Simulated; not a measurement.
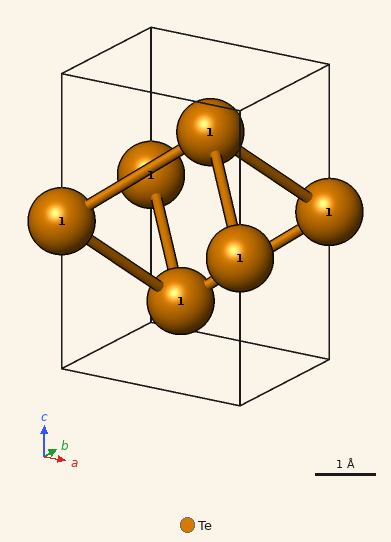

*The structure as given in the input (ball-and-stick view of the cell 3 times as large as that of the calculation, set on its symmetry axes, seen slightly off an axis; atoms are numbered from 1 in the order of the input).*

Near neighbours in the crystal (not all of them lie inside the picture): Te has 6 Te at 3.15 Å.

## Run report: Te, single-point calculation

- system: Te (R-3m, 1 atom in the cell)
- method: DFT PBE, scalar-relativistic, plane waves, PAW, no spin polarisation

The structure derives from a Materials Project entry. Figures and captions count atoms from 1; the log counts them from 0 in places.

The input
```yaml
crystal:
  lattice:
    - [2.3059043427, 1.331314493, 1.6909537039]
    - [-2.3059043427, 1.331314493, 1.6909537039]
    - [0.0, -2.6626289859, 1.6909537039]
  atoms:
    - { symbol: Te, position: [0.5, 0.5, 0.5] }
basis:
  ecutwfc: 420
kpoints:
  mp_grid: { grid: [6, 6, 6] }
hamiltonian:
  xc: pbe
scf:
  occupations: { method: gaussian, width: 0.1 }
output:
  forces: true
  stress: true
  eigenvalues: true
```

Hardware: 4 threads of Arm Neoverse V1, 24 GiB of memory available, shared host.

Run as:
```bash
dft run input.yaml --threads 4 --pin off --max-ram 9216MiB --backend cpu --events-out ev --progress --plain --runs-dir out
```

What the program printed
```
Engine: dft, aarch64-unknown-linux-gnu
Pseudopotentials: kind: paw
Pseudopotential: Te, paw, valence charge 16, recommended cutoff 420 eV (normal), Te.paw
Functional definition: PBE
  parameter kappa = 0.804
  parameter beta = 0.06672455060314922
  exchange = pbe_x(kappa = kappa, mu = beta*pi^2/3)
  correlation = pbe_c(beta = beta)
Crystal: 1 atoms, lattice volume = 31.146 Å³
Basis set: ecut = 420 eV, 611 PW (Γ), exchange–correlation on 48×48×48 points (8 copies of the dense FFT grid, shifted against one another)
Bands: 12, of which v1, the nominal top of the filled ones, is band 8 counted from 1 (7 counted from 0)
Symmetry: 12 space group operations
Space group: R-3m (ITA 166), of the structure as read, at distance tolerance 3.1e-5 Å
k-points: 32 of 216
Non-local potential: Te, projectors of the file, l = 0: 2, l = 1: 2, l = 2: 2, l = 3: 2
PAW form: soft (Blöchl's): semilocal exchange-correlation on the pseudo side does not see the compensation charge
PAW one-centre angular grid: Te, 590 points (default); XC on 64 Gauss nodes
Initial density: superposition of atomic densities (neutral atoms: chi_scale 0, normalization atom), corrected by the library's trained network
Initial wavefunctions: pseudopotential atomic-orbital guess
Functional: x = pbe(κ = 0.804, μ = 0.2195149727645171), c = pbe(β = 0.06672455060314922)
SCF iter   1: F=—  HF=-6979.783763 eV  |F-HF|=—  |Δ(HF+E_count)|=         —  Δρ=7.29e-4  dr2=6.04e-5  ethr=1.77e-3  ⟨swp⟩=5.4  Hψ=2340  notcnv=0
preconditioner: auto → LDOS  [insulator: Δε(μ)=0.109 eV  Ē_g=12.270 eV  σ=0.100 eV  W_gap=0.56  n_scr=6 (ndim 8)  ℏωp=16.3 eV  f_vac=0.012  D(μ)=0.90/eV (n_scr^D=6)  ε∞_Penn≈2.8  β→1.0]
SCF iter   2: F=—  HF=-6979.783228 eV  |F-HF|=—  |Δ(HF+E_count)|=   5.36e-4  Δρ=2.18e-4  dr2=1.75e-5  ethr=3.77e-7  ⟨swp⟩=2.8  Hψ=948  notcnv=0
SCF iter   3: F=—  HF=-6979.783218 eV  |F-HF|=—  |Δ(HF+E_count)|=   9.51e-6  Δρ=1.00e-4  dr2=1.69e-6  ethr=1.09e-7  ⟨swp⟩=2.0  Hψ=638  notcnv=0
SCF iter   4: F=—  HF=-6979.783218 eV  |F-HF|=—  |Δ(HF+E_count)|=   6.76e-7  Δρ=3.51e-5  dr2=1.98e-7  ethr=1.06e-8  ⟨swp⟩=2.0  Hψ=636  notcnv=0
iter 5 did not close the SCF: its close was put off for the readings that it lacked (scf_convergence_deferred on its scf_iter line)
SCF iter   5: F=-6979.783218 eV  HF=-6979.783218 eV  |F-HF|=2.99e-8  |Δ(HF+E_count)|=   4.13e-8  Δρ=1.10e-5  dr2=2.27e-8  ethr=1.24e-9  ⟨swp⟩=2.2  Hψ=625  notcnv=0
SCF iter   6: F=-6979.783218 eV  HF=-6979.783218 eV  |F-HF|=1.34e-9  |Δ(HF+E_count)|=   1.47e-8  Δρ=1.91e-6  dr2=8.49e-10  ethr=1.42e-10  ⟨swp⟩=3.3  Hψ=1636  notcnv=0
SCF 1 converged in 6 iterations: F = -6979.783218 eV  dr2 = 8.49e-10
  greatest PAW one-centre occupation: 0.998 electrons in one spin orbital (limit 2), on the Te atom at site 0 (counted from 0), in its partial waves of l = 2
SCF converged after 6 iterations
Free energy (F): -6979.783218 eV
Harris-Foulkes:  -6979.783218 eV  (|F-HF|=1.34e-9)
Internal energy: -6979.778683 eV  (E = F + TS)
E sigma→0 (E₀):  -6979.780950 eV
Entropy (-TS):   -0.004535 eV (-4.535 meV/atom)
Fermi energy:    10.119134 eV
--- Per-component energies (eV) ---
  E_band       = -247.239399
  E_kinetic    = 180.368275
  E_local      = -1165.989414  (includes V_loc(G=0)·N_el)
  E_nonlocal   = -310.494859
  E_hartree    = 766.124807
  E_xc         = -124.242348
  E_vxc        = -104.048068  (∫ρ·V_xc dr)
  E_paw        = -4661.945936  (= ΣΔE_a)
  E_vpaw       = -379.323226  (= ΣTr[D̂ρ^β])
  E_aug_tail   = -0.000186  (compensation charges beyond the density's cutoff)
  E_ewald      = -1663.599021
  E_smearing   = -0.004535  (= −TS)
  E_closure    = 0.000000  (closes the sum)
  Σ components = -6979.783218   (vs F -6979.783218, Δ=0.00e0)
--- Forces (eV/Å), atoms counted from 1 ---
  atom   1  Te    -0.00000000    -0.00000000     0.00000000
  max |Σ_I F_I| component: 6.57e-32 eV/Å
--- Stress (GPa, compression-positive) ---
        1.621198       0.000000       0.000000
        0.000000       1.621198       0.000000
       -0.000000       0.000000       2.803022
  P = ⅓ Tr σ = 2.0151 GPa (20.151 kbar)
--- Band table (eV; the first three rows and the last of 32) ---
  k-point 0: bands = ["-27.3621", "-27.3621", "-27.2958", "-27.2958", "-27.2768", "-3.8304", "11.1010", "11.5865", "11.5865", "16.3211", "16.3211", "16.8711"]
  k-point 1: bands = ["-27.3620", "-27.3457", "-27.2997", "-27.2970", "-27.2789", "-3.4886", "8.6499", "11.5498", "11.8658", "16.6519", "17.0574", "19.9619"]
  k-point 2: bands = ["-27.3619", "-27.3160", "-27.3073", "-27.2993", "-27.2801", "-2.6011", "5.3388", "12.1959", "12.5277", "17.4955", "18.1775", "21.1272"]
  k-point 31: bands = ["-27.3361", "-27.3361", "-27.3083", "-27.2529", "-27.2529", "1.9113", "6.7122", "6.7122", "7.6590", "14.0933", "14.0933", "15.5768"]
```

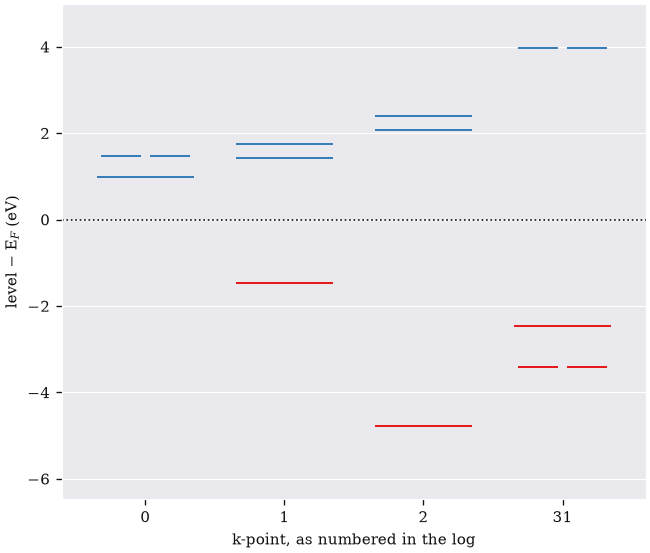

*Kohn–Sham levels near the Fermi level (dotted) at the few k-points that the log prints; levels within 0.02 eV of each other stand side by side.*

The system is metallic on the full mesh.

Key numbers

- outcome: converged
- space group (tolerance 0.01 Å): R-3m (166)
- electrons treated: 16
- free energy: −6979.7832 eV
- Fermi energy: 10.119 eV
- gap on the k-point mesh: none (metallic)
- pressure: 2.02 GPa
- largest force (length of the vector): under 0.001 eV/Å
- wall time: 0.92 s (CPU time 1.6 s)
- peak memory: 0.27 GiB
